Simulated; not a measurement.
Geometry relaxation, with input and output: Al2O3 (part 1 of 3)

- system: Al2O3 (slab, 30 atoms in the cell)
- method: DFT r2SCAN, scalar-relativistic, plane waves, PAW, no spin polarisation

The structure derives from an entry of the Crystallography Open Database. It belongs to a series of runs on one base structure; here: (1 0 1) slab, atoms relaxed.

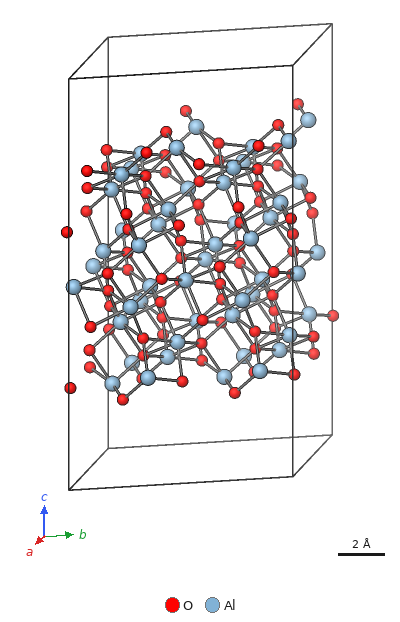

Figure 1. The structure as given in the input (ball-and-stick view of the 2 × 2 repeat of the cell, with the vacuum cut short, seen slightly off an axis). An atom can appear more than once, as a periodic image.

**Input**
```yaml
crystal:
  lattice:
    - [4.7591429034, 0.0, 0.0]
    - [-2.3795714517, 4.5442845692, 0.0]
    - [0.0, 0.0, 26.3429763104]
  atoms:
    - { symbol: O, position: [0.5480875288, 0.4025605559, 0.2847058704] }
    - { symbol: Al, position: [0.1167268906, 0.2334537812, 0.2983812847] }
    - { symbol: O, position: [0.6714392673, 0.9556495313, 0.3135806604] }
    - { symbol: Al, position: [0.8389226406, 0.6778452813, 0.3287800362] }
    - { symbol: O, position: [0.1011765041, 0.5087385066, 0.3424554505] }
    - { symbol: O, position: [0.1730228709, 0.0396602434, 0.3592736062] }
    - { symbol: Al, position: [0.4352767344, 0.8705534687, 0.3729490205] }
    - { symbol: O, position: [0.6027601077, 0.5927492188, 0.3881483963] }
    - { symbol: Al, position: [0.1574724844, 0.3149449688, 0.403347772] }
    - { symbol: O, position: [0.7261118462, 0.1458381941, 0.4170231863] }
    - { symbol: O, position: [0.1851872163, 0.6767599309, 0.4338413421] }
    - { symbol: Al, position: [0.7538265781, 0.5076531563, 0.4475167564] }
    - { symbol: O, position: [0.3085389548, 0.2298489063, 0.4627161321] }
    - { symbol: Al, position: [0.4760223282, 0.9520446563, 0.4779155078] }
    - { symbol: O, position: [0.7382761917, 0.7829378816, 0.4915909221] }
    - { symbol: O, position: [0.8101225584, 0.3138596184, 0.5084090779] }
    - { symbol: Al, position: [0.0723764219, 0.1447528438, 0.5220844922] }
    - { symbol: O, position: [0.2398597952, 0.8669485938, 0.5372838679] }
    - { symbol: Al, position: [0.7945721719, 0.5891443438, 0.5524832436] }
    - { symbol: O, position: [0.3632115337, 0.4200375692, 0.5661586579] }
    - { symbol: O, position: [0.8222869038, 0.950959306, 0.5829768137] }
    - { symbol: Al, position: [0.3909262656, 0.7818525313, 0.596652228] }
    - { symbol: O, position: [0.9456386423, 0.5040482813, 0.6118516037] }
    - { symbol: Al, position: [0.1131220157, 0.2262440313, 0.6270509795] }
    - { symbol: O, position: [0.3753758792, 0.0571372567, 0.6407263938] }
    - { symbol: O, position: [0.4472222459, 0.5880589935, 0.6575445495] }
    - { symbol: Al, position: [0.7094761094, 0.4189522188, 0.6712199638] }
    - { symbol: O, position: [0.8769594827, 0.1411479688, 0.6864193396] }
    - { symbol: Al, position: [0.4316718594, 0.8633437189, 0.7016187153] }
    - { symbol: O, position: [0.0003112213, 0.6942369442, 0.7152941296] }
basis:
  ecutwfc: 500
kpoints:
  mp_grid: { grid: [6, 6, 1] }
hamiltonian:
  xc: r2scan
scf:
  occupations: { method: gaussian, width: 0.05 }
output:
  forces: true
  eigenvalues: true
relax:
  adjacent_minimum: "off"
  f_tol: 0.02
  max_steps: 60
efield:
  axis: 3
  dipole_correction: true
  ramp_width: 0.04
```

Run as:
```bash
dft run input.yaml --threads 4 --pin off --max-ram 10240MiB --backend cpu --events-out ev --progress --plain --runs-dir out
```

**The program's output**
```
Engine: dft, x86_64-unknown-linux-gnu
Pseudopotentials: kind: paw
Pseudopotential: O, paw, valence charge 6, recommended cutoff 500 eV (meta_gga), O.paw
Pseudopotential: Al, paw, valence charge 3, recommended cutoff 500 eV (meta_gga), Al.paw
Functional definition: r2SCAN
  parameter k0 = 0.174
  parameter k1 = 0.065
  parameter a1 = 4.9479
  exchange = r2scan_x(k0 = k0, k1 = k1, a1 = a1)
  correlation = r2scan_c
Crystal: 30 atoms, lattice volume = 569.717 Å³
Basis set: ecut = 500 eV, 14529 PW (Γ), exchange–correlation on 144×160×800 points (64 copies of the dense FFT grid, shifted against one another)
Bands: 102, of which v1, the nominal top of the filled ones, is band 72 counted from 1 (71 counted from 0)
Symmetry: 1 space group operations
k-points: 20 of 36 (time reversal used)
Non-local potential: O, projectors of the file, l = 0: 2, l = 1: 2, l = 2: 1
Non-local potential: Al, projectors of the file, l = 0: 2, l = 1: 2, l = 2: 1
PAW form: soft (Blöchl's): semilocal exchange-correlation on the pseudo side does not see the compensation charge
PAW frozen core: O, regenerated for the run's functional (the file was generated under x = pbe(κ = 0.804, μ = 0.2195149727645171), c = pbe(β = 0.06672455060314922))
PAW frozen core: Al, regenerated for the run's functional (the file was generated under x = pbe(κ = 0.804, μ = 0.2195149727645171), c = pbe(β = 0.06672455060314922))
PAW one-centre angular grid: O, 302 points (default); XC on 160 Gauss nodes
PAW one-centre angular grid: Al, 302 points (default); XC on 160 Gauss nodes
Initial density: superposition of atomic densities (neutral atoms: chi_scale 0, normalization atom), corrected by the library's trained network
Initial wavefunctions: pseudopotential atomic-orbital guess
Functional: x = r2scan, c = r2scan; τ floored in thin density (d = 2e-4 eV/Å³)
SCF iter   1: F=—  HF=-16760.467033 eV  |F-HF|=—  |Δ(HF+E_count)|=         —  Δρ=6.88e-3  dr2=3.75e-1  dr2_τ=1.76e0  ethr=1.77e-3  p=0.000 e·Å  D=1.75e-12 V/Å  ΔV_dip=-0.00 eV  dr2_dipole=9.44e-9  V_vac-E_F(+/−)=4.75/4.75 eV  ⟨swp⟩=7.3  Hψ=10548  notcnv=0  defer=386
efield: sawtooth ramp at fractional position 0.9800 (placed from the atoms, in the widest stretch of the axis that holds none; the zero of the levels goes with the place), width 0.0400; the density the first Hamiltonian is built on has a dipole p = 0.000 e·Å; the dipole correction subtracts the counter field D = 1.75e-12 V/Å, which shifts the + side's vacuum level by -0.00 eV against the − side's; the planar-averaged density in the ramp window peaks in size at 1.6e-6 e/Å³
preconditioner: auto → Resta (q_TF=auto, 2.169 Å⁻¹)  ε∞=2.2  [insulator: Δε(μ)=2.246 eV  Ē_g=16.719 eV  σ=0.050 eV  W_gap=1.00  n_scr=100 (ndim 8)  ℏωp=18.7 eV  f_vac=0.486  D(μ)=0.00/eV (n_scr^D=0)  ε∞_Penn≈2.2  vacuum switching on, ρ_ref=2.0e-2 e/Å³]
SCF iter   2: F=—  HF=-16761.810349 eV  |F-HF|=—  |Δ(HF+E_count)|=    1.34e0  Δρ=4.53e-3  dr2=6.72e-2  dr2_τ=1.04e-2  ethr=2.60e-4  p=0.000 e·Å  D=1.59e-5 V/Å  ΔV_dip=-0.00 eV  dr2_dipole=4.45e-9  V_vac-E_F(+/−)=4.60/4.60 eV  ⟨swp⟩=3.0  Hψ=3972  notcnv=0  defer=514
SCF iter   3: F=—  HF=-16761.809856 eV  |F-HF|=—  |Δ(HF+E_count)|=   4.93e-4  Δρ=2.14e-3  dr2=1.90e-2  dr2_τ=2.40e-3  ethr=4.67e-5  p=0.000 e·Å  D=1.22e-6 V/Å  ΔV_dip=-0.00 eV  dr2_dipole=1.05e-11  V_vac-E_F(+/−)=4.68/4.68 eV  ⟨swp⟩=2.4  Hψ=2761  notcnv=0  defer=514
SCF iter   4: F=—  HF=-16761.808599 eV  |F-HF|=—  |Δ(HF+E_count)|=   1.26e-3  Δρ=6.99e-4  dr2=2.18e-3  dr2_τ=4.24e-4  ethr=1.32e-5  p=-0.000 e·Å  D=-3.57e-6 V/Å  ΔV_dip=0.00 eV  dr2_dipole=1.18e-10  V_vac-E_F(+/−)=4.67/4.67 eV  ⟨swp⟩=2.5  Hψ=3575  notcnv=0  defer=516
SCF iter   5: F=—  HF=-16761.808360 eV  |F-HF|=—  |Δ(HF+E_count)|=   2.39e-4  Δρ=1.96e-4  dr2=1.54e-4  dr2_τ=3.01e-5  ethr=1.51e-6  p=-0.000 e·Å  D=-9.52e-7 V/Å  ΔV_dip=0.00 eV  dr2_dipole=1.34e-11  V_vac-E_F(+/−)=4.68/4.68 eV  ⟨swp⟩=3.0  Hψ=2766  notcnv=0  defer=516
SCF iter   6: F=—  HF=-16761.808362 eV  |F-HF|=—  |Δ(HF+E_count)|=   2.77e-6  Δρ=7.12e-5  dr2=1.80e-5  dr2_τ=2.98e-6  ethr=1.07e-7  p=-0.000 e·Å  D=-3.47e-7 V/Å  ΔV_dip=0.00 eV  dr2_dipole=3.31e-13  V_vac-E_F(+/−)=4.68/4.68 eV  ⟨swp⟩=3.0  Hψ=3302  notcnv=0  defer=516
SCF iter   7: F=-16761.808378 eV  HF=-16761.808378 eV  |F-HF|=6.23e-7  |Δ(HF+E_count)|=   1.53e-5  Δρ=2.14e-5  dr2=1.88e-6  dr2_τ=2.05e-7  ethr=6.94e-9  p=-0.000 e·Å  D=-4.61e-7 V/Å  ΔV_dip=0.00 eV  dr2_dipole=3.09e-12  V_vac-E_F(+/−)=4.68/4.68 eV  ⟨swp⟩=25.9  Hψ=17079  notcnv=0
SCF 1 converged in 7 iterations: F = -16761.808378 eV  dr2 = 1.88e-6
  greatest PAW one-centre occupation: 0.867 electrons in one spin orbital (limit 2), on the O atom at site 5 (counted from 0), in its partial waves of l = 0
relax step   1: F+E_penalty+E_count = -16761.80837832 eV  Δ(F+E_penalty+E_count) = +0.000e0 eV  max|allowed force component| = 3.285e0 eV/Å  Δτ_max = 0.0000 Å  (7 SCF iters, dr2 threshold 1.00e-5 eV, accepted)
Initial density: handed on by an earlier stage of this run
Initial wavefunctions: those handed on with the density
iter 1 solved again at ethr=5.54e-4 eV; its pass at ethr=3.10e-3 eV (dr2=7.98e-1 eV) is discarded
SCF iter   1: F=—  HF=-16763.920235 eV  |F-HF|=—  |Δ(HF+E_count)|=         —  Δρ=1.15e-2  dr2=8.01e-1  dr2_τ=3.82e0  ethr=5.54e-4  p=-0.000 e·Å  D=-4.61e-7 V/Å  ΔV_dip=0.00 eV  dr2_dipole=8.21e-11  V_vac-E_F(+/−)=4.49/4.49 eV  ⟨swp⟩=1.4  Hψ=8650  notcnv=0  defer=489
efield: sawtooth ramp at fractional position 0.9800 (handed on by an earlier solve), width 0.0400; the density the first Hamiltonian is built on has a dipole p = -0.000 e·Å; the dipole correction subtracts the counter field D = -4.61e-7 V/Å, which shifts the + side's vacuum level by +0.00 eV against the − side's; the planar-averaged density in the ramp window peaks in size at 1.2e-6 e/Å³
preconditioner: auto → Resta (q_TF=auto, 2.169 Å⁻¹)  ε∞=2.2  [insulator: Δε(μ)=3.085 eV  Ē_g=16.741 eV  σ=0.050 eV  W_gap=1.00  n_scr=100 (ndim 8)  ℏωp=18.7 eV  f_vac=0.498  D(μ)=0.00/eV (n_scr^D=0)  ε∞_Penn≈2.2  vacuum switching on, ρ_ref=2.0e-2 e/Å³]
SCF iter   2: F=—  HF=-16763.739889 eV  |F-HF|=—  |Δ(HF+E_count)|=   1.80e-1  Δρ=5.40e-3  dr2=1.32e-1  dr2_τ=1.18e-2  ethr=5.54e-4  p=0.000 e·Å  D=1.51e-6 V/Å  ΔV_dip=-0.00 eV  dr2_dipole=1.42e-10  V_vac-E_F(+/−)=4.66/4.66 eV  ⟨swp⟩=3.0  Hψ=2888  notcnv=0  defer=489
SCF iter   3: F=—  HF=-16763.729171 eV  |F-HF|=—  |Δ(HF+E_count)|=   1.07e-2  Δρ=2.89e-3  dr2=3.45e-2  dr2_τ=6.44e-3  ethr=9.19e-5  p=-0.000 e·Å  D=-2.04e-6 V/Å  ΔV_dip=0.00 eV  dr2_dipole=1.22e-10  V_vac-E_F(+/−)=4.88/4.88 eV  ⟨swp⟩=3.1  Hψ=3710  notcnv=0  defer=502
SCF iter   4: F=—  HF=-16763.724117 eV  |F-HF|=—  |Δ(HF+E_count)|=   5.05e-3  Δρ=7.49e-4  dr2=1.65e-3  dr2_τ=1.86e-4  ethr=2.40e-5  p=-0.000 e·Å  D=-5.26e-7 V/Å  ΔV_dip=0.00 eV  dr2_dipole=7.54e-13  V_vac-E_F(+/−)=4.86/4.86 eV  ⟨swp⟩=3.0  Hψ=2825  notcnv=0  defer=502
SCF iter   5: F=—  HF=-16763.724999 eV  |F-HF|=—  |Δ(HF+E_count)|=   8.82e-4  Δρ=2.62e-4  dr2=2.77e-4  dr2_τ=4.85e-5  ethr=1.15e-6  p=0.000 e·Å  D=4.33e-8 V/Å  ΔV_dip=-0.00 eV  dr2_dipole=1.87e-12  V_vac-E_F(+/−)=4.87/4.87 eV  ⟨swp⟩=3.2  Hψ=3320  notcnv=0  defer=502
SCF iter   6: F=-16763.725021 eV  HF=-16763.725022 eV  |F-HF|=7.40e-7  |Δ(HF+E_count)|=   2.25e-5  Δρ=7.68e-5  dr2=2.18e-5  dr2_τ=4.21e-6  ethr=6.94e-8  p=0.000 e·Å  D=3.73e-7 V/Å  ΔV_dip=-0.00 eV  dr2_dipole=1.09e-12  V_vac-E_F(+/−)=4.88/4.88 eV  ⟨swp⟩=24.1  Hψ=17226  notcnv=0
SCF 2 converged in 6 iterations: F = -16763.725021 eV  dr2 = 2.18e-5
[... from here on the iterations of each SCF are left out, up to the last one ...]
relax step   2: F+E_penalty+E_count = -16763.72502086 eV  Δ(F+E_penalty+E_count) = -1.917e0 eV  max|allowed force component| = 1.740e0 eV/Å  Δτ_max = 0.1389 Å  (6 SCF iters, dr2 threshold 1.00e-4 eV, accepted)
efield: sawtooth ramp at fractional position 0.9800 (handed on by an earlier solve), width 0.0400; the density the first Hamiltonian is built on has a dipole p = 0.000 e·Å; the dipole correction subtracts the counter field D = 3.73e-7 V/Å, which shifts the + side's vacuum level by -0.00 eV against the − side's; the planar-averaged density in the ramp window peaks in size at 7.7e-7 e/Å³
preconditioner: auto → Resta (q_TF=auto, 2.169 Å⁻¹)  ε∞=2.2  [insulator: Δε(μ)=4.504 eV  Ē_g=16.977 eV  σ=0.050 eV  W_gap=1.00  n_scr=100 (ndim 8)  ℏωp=18.7 eV  f_vac=0.498  D(μ)=0.00/eV (n_scr^D=0)  ε∞_Penn≈2.2  vacuum switching on, ρ_ref=2.1e-2 e/Å³]
SCF 3 converged in 7 iterations: F = -16764.942488 eV  dr2 = 2.65e-6
relax step   3: F+E_penalty+E_count = -16764.94248798 eV  Δ(F+E_penalty+E_count) = -1.217e0 eV  max|allowed force component| = 1.650e0 eV/Å  Δτ_max = 0.2000 Å  (7 SCF iters, dr2 threshold 1.00e-4 eV, accepted)
efield: sawtooth ramp at fractional position 0.9800 (handed on by an earlier solve), width 0.0400; the density the first Hamiltonian is built on has a dipole p = -0.000 e·Å; the dipole correction subtracts the counter field D = -2.80e-7 V/Å, which shifts the + side's vacuum level by +0.00 eV against the − side's; the planar-averaged density in the ramp window peaks in size at 6.2e-7 e/Å³
preconditioner: auto → Resta (q_TF=auto, 2.169 Å⁻¹)  ε∞=2.2  [insulator: Δε(μ)=4.466 eV  Ē_g=16.976 eV  σ=0.050 eV  W_gap=1.00  n_scr=100 (ndim 8)  ℏωp=18.7 eV  f_vac=0.500  D(μ)=0.00/eV (n_scr^D=0)  ε∞_Penn≈2.2  vacuum switching on, ρ_ref=2.1e-2 e/Å³]
SCF 4 converged in 6 iterations: F = -16765.105234 eV  dr2 = 2.30e-6
relax step   4: F+E_penalty+E_count = -16765.10523407 eV  Δ(F+E_penalty+E_count) = -1.627e-1 eV  max|allowed force component| = 9.992e-1 eV/Å  Δτ_max = 0.0577 Å  (6 SCF iters, dr2 threshold 1.00e-4 eV, accepted)
efield: sawtooth ramp at fractional position 0.9800 (handed on by an earlier solve), width 0.0400; the density the first Hamiltonian is built on has a dipole p = -0.000 e·Å; the dipole correction subtracts the counter field D = -1.29e-7 V/Å, which shifts the + side's vacuum level by +0.00 eV against the − side's; the planar-averaged density in the ramp window peaks in size at 1.6e-6 e/Å³
preconditioner: auto → Resta (q_TF=auto, 2.169 Å⁻¹)  ε∞=2.2  [insulator: Δε(μ)=4.617 eV  Ē_g=17.002 eV  σ=0.050 eV  W_gap=1.00  n_scr=100 (ndim 8)  ℏωp=18.7 eV  f_vac=0.497  D(μ)=0.00/eV (n_scr^D=0)  ε∞_Penn≈2.2  vacuum switching on, ρ_ref=2.1e-2 e/Å³]
SCF 5 converged in 6 iterations: F = -16765.307267 eV  dr2 = 2.63e-5
relax step   5: F+E_penalty+E_count = -16765.30726709 eV  Δ(F+E_penalty+E_count) = -2.020e-1 eV  max|allowed force component| = 4.292e-1 eV/Å  Δτ_max = 0.2000 Å  (6 SCF iters, dr2 threshold 1.00e-4 eV, accepted)
efield: sawtooth ramp at fractional position 0.9800 (handed on by an earlier solve), width 0.0400; the density the first Hamiltonian is built on has a dipole p = -0.000 e·Å; the dipole correction subtracts the counter field D = -2.72e-7 V/Å, which shifts the + side's vacuum level by +0.00 eV against the − side's; the planar-averaged density in the ramp window peaks in size at 1.6e-6 e/Å³
preconditioner: auto → Resta (q_TF=auto, 2.169 Å⁻¹)  ε∞=2.2  [insulator: Δε(μ)=4.557 eV  Ē_g=17.169 eV  σ=0.050 eV  W_gap=1.00  n_scr=100 (ndim 8)  ℏωp=18.7 eV  f_vac=0.497  D(μ)=0.00/eV (n_scr^D=0)  ε∞_Penn≈2.2  vacuum switching on, ρ_ref=2.1e-2 e/Å³]
SCF 6 converged in 6 iterations: F = -16765.208810 eV  dr2 = 3.95e-6
```

The r2SCAN relaxation behind this (30 atoms in its input) took 3.2 min (wall time) on 4 threads of AMD EPYC 9R45 (Zen 5), with a peak memory of 3.1 GiB. The host was shared, and the program was a development build.
